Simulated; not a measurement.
# YbS: field-gradient calculation

- system: YbS (Fm-3m, 2 atoms in the cell)
- method: DFT PBE+U, scalar-relativistic, plane waves, PAW, Ueff = 6 eV on Yb f, no spin polarisation

The structure derives from an entry of the Crystallography Open Database. Figures and captions count atoms from 1; the log counts them from 0 in places.

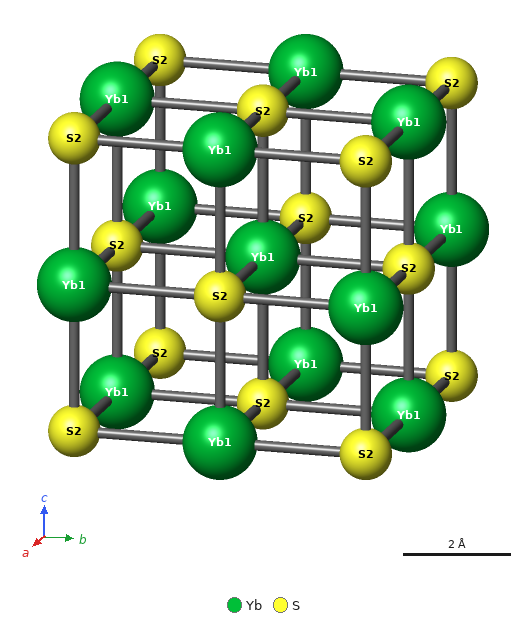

The structure as given in the input (ball-and-stick view of the cell 4 times as large as that of the calculation, set on its symmetry axes, seen slightly off an axis; atoms are numbered from 1 in the order of the input).

**The input**
```yaml
crystal:
  lattice:
    - [0.0, 2.8553288529, 2.8553288529]
    - [2.8553288529, 0.0, 2.8553288529]
    - [2.8553288529, 2.8553288529, 0.0]
  atoms:
    - { symbol: Yb, position: [0.5, 0.5, 0.5] }
    - { symbol: S, position: [0.0, 0.0, 0.0] }
basis:
  ecutwfc: 420
  ecutrho_ratio: 4
kpoints:
  mp_grid: { grid: [10, 10, 10] }
hamiltonian:
  xc: pbe
  hubbard: { sites: [{ species: Yb, l: f, u_eff: 6.0 }] }
scf:
  occupations: { method: gaussian, width: 0.05 }
output:
  forces: true
  stress: true
  eigenvalues: true
  populations: true
  hubbard: { sites: [{ species: Yb, l: f }] }
  efg:
    contact_densities: true
    quadrupole_moments_barn: { Yb: 2.8, S: -0.0694 }
```

Hardware: 2 threads of Intel Xeon @ 2.50GHz (Skylake/Cascade Lake), 189 GiB of memory available, shared host.

Run as:
```bash
dft run input.yaml --threads 2 --pin off --max-ram 5120MiB --backend cpu --events-out ev --progress --plain --runs-dir out
```

**What the program printed**
```
Yb: projections on atomic orbitals take those of the free atom [Kr 4d10] 4f14 5s2 5p6 5d0 6s2, of charge +0.00 (hamiltonian.pseudopotentials.projection_atoms); the dataset's partial waves leave at most 1.5e-4 of an orbital's norm unspanned inside its sphere
S: projections on atomic orbitals take those of the free atom [Ne] 3s2 3p4, of charge +0.00 (hamiltonian.pseudopotentials.projection_atoms); the dataset's partial waves leave at most 1.6e-7 of an orbital's norm unspanned inside its sphere
Yb: output.efg is read without spin–orbit coupling, which moves field gradients at and beside such atoms by some per cent and up to a factor of two; PAW files take it under magnetization.noncollinear and magnetization.spin_orbit
Engine: dft, x86_64-unknown-linux-gnu
Pseudopotentials: kind: paw
Pseudopotential: Yb, paw, valence charge 24, recommended cutoff 420 eV (normal), Yb.paw
Pseudopotential: S, paw, valence charge 6, recommended cutoff 420 eV (normal), S.paw
Functional definition: PBE
  parameter kappa = 0.804
  parameter beta = 0.06672455060314922
  exchange = pbe_x(kappa = kappa, mu = beta*pi^2/3)
  correlation = pbe_c(beta = beta)
Crystal: 2 atoms, lattice volume = 46.558 Å³
Basis set: ecut = 420 eV, 941 PW (Γ), exchange–correlation on 54×54×54 points (8 copies of the dense FFT grid, shifted against one another)
Bands: 19, of which v1, the nominal top of the filled ones, is band 15 counted from 1 (14 counted from 0)
Symmetry: 48 space group operations
Space group: Fm-3m (ITA 225), of the structure as read, at distance tolerance 3.6e-5 Å
k-points: 47 of 1000
Non-local potential: Yb, projectors of the file, l = 0: 3, l = 1: 2, l = 2: 2, l = 3: 3
Non-local potential: S, projectors of the file, l = 0: 2, l = 1: 2, l = 2: 2
PAW form: soft (Blöchl's): semilocal exchange-correlation on the pseudo side does not see the compensation charge
PAW one-centre angular grid: Yb, 590 points (default); XC on 64 Gauss nodes
PAW one-centre angular grid: S, 110 points (default); XC on 64 Gauss nodes
Initial density: superposition of atomic densities (chi_scale 0.1, normalization cell)
Initial wavefunctions: pseudopotential atomic-orbital guess
Functional: x = pbe(κ = 0.804, μ = 0.2195149727645171), c = pbe(β = 0.06672455060314922)
SCF iter   1: F=—  HF=-14701.316321 eV  |F-HF|=—  |Δ(HF+E_count)|=         —  Δρ=5.09e-2  dr2=1.36e0  ethr=3.10e-3  ⟨swp⟩=5.2  Hψ=4330  notcnv=0
preconditioner: auto → none  [insulator: Δε(μ)=1.941 eV  Ē_g=12.014 eV  σ=0.050 eV  W_gap=1.00  n_scr=14 (ndim 8)  ℏωp=28.8 eV  f_vac=0.000  D(μ)=0.00/eV (n_scr^D=0)  ε∞_Penn≈6.7]
SCF iter   2: F=—  HF=-14701.269374 eV  |F-HF|=—  |Δ(HF+E_count)|=   4.69e-2  Δρ=4.41e-2  dr2=6.59e-1  ethr=3.10e-3  ⟨swp⟩=3.1  Hψ=2386  notcnv=0
SCF iter   3: F=—  HF=-14701.037521 eV  |F-HF|=—  |Δ(HF+E_count)|=   2.32e-1  Δρ=2.43e-2  dr2=2.39e-1  ethr=2.20e-3  ⟨swp⟩=3.0  Hψ=2333  notcnv=0
SCF iter   4: F=—  HF=-14700.994561 eV  |F-HF|=—  |Δ(HF+E_count)|=   4.30e-2  Δρ=1.09e-2  dr2=4.87e-2  ethr=7.97e-4  ⟨swp⟩=2.7  Hψ=1833  notcnv=0
SCF iter   5: F=—  HF=-14700.996843 eV  |F-HF|=—  |Δ(HF+E_count)|=   2.28e-3  Δρ=2.87e-3  dr2=3.14e-3  ethr=1.62e-4  ⟨swp⟩=3.0  Hψ=1915  notcnv=0
SCF iter   6: F=—  HF=-14700.996359 eV  |F-HF|=—  |Δ(HF+E_count)|=   4.84e-4  Δρ=1.80e-3  dr2=1.22e-3  ethr=1.05e-5  ⟨swp⟩=1.2  Hψ=1271  notcnv=0
SCF iter   7: F=—  HF=-14700.996066 eV  |F-HF|=—  |Δ(HF+E_count)|=   2.93e-4  Δρ=1.40e-4  dr2=6.35e-6  ethr=4.06e-6  ⟨swp⟩=2.1  Hψ=1540  notcnv=0
SCF iter   8: F=—  HF=-14700.996064 eV  |F-HF|=—  |Δ(HF+E_count)|=   1.97e-6  Δρ=9.39e-6  dr2=1.97e-8  ethr=3.33e-10  ⟨swp⟩=7.1  Hψ=6231  notcnv=0
SCF iter   9: F=-14700.996064 eV  HF=-14700.996064 eV  |F-HF|=3.39e-9  |Δ(HF+E_count)|=   3.56e-8  Δρ=1.94e-6  dr2=1.65e-9  ethr=6.56e-11  ⟨swp⟩=5.7  Hψ=3902  notcnv=0
SCF 1 converged in 9 iterations: F = -14700.996064 eV  dr2 = 1.65e-9
  greatest PAW one-centre occupation: 0.996 electrons in one spin orbital (limit 2), on the Yb atom at site 0 (counted from 0), in its partial waves of l = 0
```

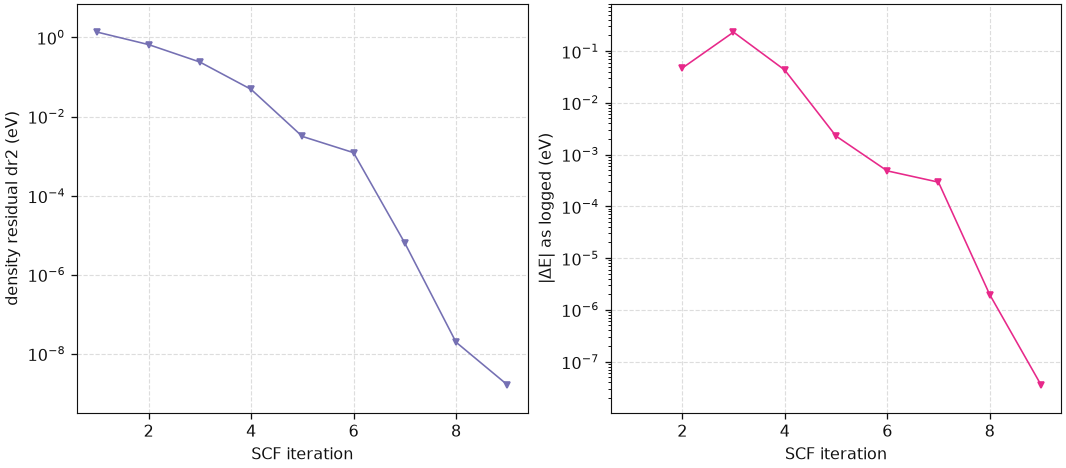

Convergence of the self-consistent field: density residual dr2 and size of the energy change against the SCF iteration. The residual falls at every step.

```
SCF converged after 9 iterations
Free energy (F): -14700.996064 eV
Harris-Foulkes:  -14700.996064 eV  (|F-HF|=3.39e-9)
Internal energy: -14700.996064 eV  (E = F + TS)
E sigma→0 (E₀):  -14700.996064 eV
Fermi energy:    10.896685 eV
--- Per-component energies (eV) ---
  E_band       = 30.676492
  E_kinetic    = 461.097042
  E_local      = -6406.611895  (includes V_loc(G=0)·N_el)
  E_nonlocal   = 591.270454
  E_hartree    = 2809.287622
  E_xc         = -260.787902
  E_vxc        = -291.345446  (∫ρ·V_xc dr)
  E_hubbard    = 0.142577  (on-site DFT+U / exact-exchange correction)
  E_vhub       = -41.571595  (the Hubbard potential's part of the band-sum identity)
  E_paw        = -7962.072360  (= ΣΔE_a)
  E_vpaw       = 99.266833  (= ΣTr[D̂ρ^β])
  E_aug_tail   = 0.000004  (compensation charges beyond the density's cutoff)
  E_ewald      = -3933.321606
  E_smearing   = -0.000000  (= −TS)
  E_closure    = 0.000000  (closes the sum)
  Σ components = -14700.996064   (vs F -14700.996064, Δ=0.00e0)
--- Forces (eV/Å), atoms counted from 1 ---
  atom   1  Yb     0.00000000    -0.00000000    -0.00000000
  atom   2  S     -0.00000000     0.00000000    -0.00000000
  max |Σ_I F_I| component: 1.15e-28 eV/Å
--- Stress (GPa, compression-positive) ---
       -0.004614       0.000000      -0.000000
       -0.000000      -0.004614       0.000000
        0.000000       0.000000      -0.004614
  P = ⅓ Tr σ = -0.0046 GPa (-0.046 kbar)
--- PAW observables at the nuclei: V_zz in 10²¹ V/m², potentials from the cell's mean, atoms counted from 1 ---
  atom   1  Yb V_zz =    -0.000000   η = 0.0000   by run symmetry: forbidden   C_q = -0.0000 MHz
            electrostatic potential = -13561.372921 V   contact ρ = 6428847.496034 e/Å³
  atom   2  S  V_zz =    +0.000000   η = 0.0000   by run symmetry: forbidden   C_q = -0.0000 MHz
            electrostatic potential = -1637.371487 V   contact ρ = 19764.198045 e/Å³
--- Band table (eV; the first three rows and the last of 47) ---
  k-point 0: bands = ["-38.9686", "-11.4771", "-11.4771", "-11.4771", "-2.2687", "8.5374", "8.5374", "8.5374", "9.5627", "9.7025", "9.7025", "9.7025", "10.3774", "10.3774", "10.3774", "12.7827", "13.6238", "13.6238", "13.6238"]
  k-point 1: bands = ["-38.9680", "-11.5001", "-11.4789", "-11.4789", "-2.1836", "8.2292", "8.4800", "8.4800", "9.5681", "9.6913", "9.6913", "9.7028", "10.1424", "10.2411", "10.2411", "13.2195", "13.8101", "13.8263", "13.8263"]
  k-point 2: bands = ["-38.9666", "-11.5595", "-11.4837", "-11.4837", "-1.9537", "7.4654", "8.3174", "8.3174", "9.5801", "9.6635", "9.6635", "9.7038", "9.8855", "9.9884", "9.9884", "13.5224", "14.3676", "14.3676", "14.8425"]
  k-point 46: bands = ["-38.9612", "-11.6150", "-11.5828", "-11.5583", "-1.4709", "7.3853", "7.4064", "7.6812", "9.6275", "9.6496", "9.6527", "9.6808", "9.6839", "9.6844", "9.7900", "13.5405", "15.2815", "15.3193", "17.1702"]
Occupation matrices written to [file]
--- Löwdin populations: 2 sites ---
  site symbol       q [e]
     0     Yb     23.7933
     1      S      6.1703
  spilling = 0.001215 (of n_electrons = 30.000000)
--- Occupation matrices: 1 shell (run DFT+U table (all-electron-ortho-atomic); ε = 9.05e-4) ---
  Yb0 f_4F: site group Oh (m-3m)
  Yb0 f_4F -      Tr n = 6.9761  λ = 0.995 0.995 0.995 0.998 0.998 0.998 0.998  [3× z3 0.33 (T1u 1.00) T1u(1.00) | 4× z(x2-y2) 0.25 (T2u 0.75) T2u(0.75)]
  Tr n, λ and their labels are of the run-group-symmetrised matrices; stabiliser: 96 of 96 elements of G0×{1,Θ} (closed), max defect 5.9e-15 at τ = 1.9e-4
```

**File populations.tsv**
```
# site	symbol	l	j	q
# orbitals = lowdin
# n_electrons = 30.000000
# spilling = 0.001215
# projection_atom_Yb: [Kr 4d10] 4f14 5s2 5p6 5d0 6s2
# projection_atom_S: [Ne] 3s2 3p4
0	Yb	0_5S	-	1.962990
0	Yb	0_6S	-	0.339675
0	Yb	1_5P	-	5.980935
0	Yb	2_5D	-	1.549519
0	Yb	3_4F	-	13.960176
1	S	0_3S	-	1.508214
1	S	1_3P	-	4.662036
```

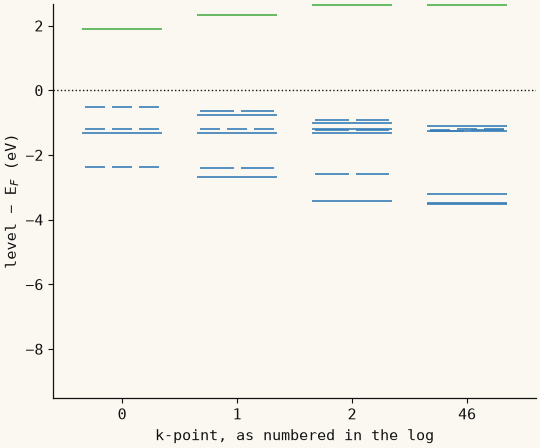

Kohn–Sham levels near the Fermi level (dotted) at the few k-points that the log prints; levels within 0.02 eV of each other stand side by side. Among these points the highest filled and lowest empty levels are 2.41 eV apart; the gap on the full mesh, 1.04 eV, has an edge at a point that isn't printed.

**Results in brief**

```csv
quantity,value
outcome,converged
space group (tolerance 0.01 Å),Fm-3m (225)
electrons treated,30
free energy,−14700.9961 eV
Fermi energy,10.897 eV
gap on the k-point mesh,1.04 eV
pressure,0.00 GPa
field gradient V_zz (10²¹ V/m²),zero at all sites
largest force (length of the vector),under 0.001 eV/Å
wall time,30 s (CPU time 21 s)
peak memory,0.44 GiB
```

**Remarks**

Warnings of the run: the field gradients leave out spin–orbit coupling. DFT+U on an f shell has many self-consistent states, and spin–orbit coupling is left out here.
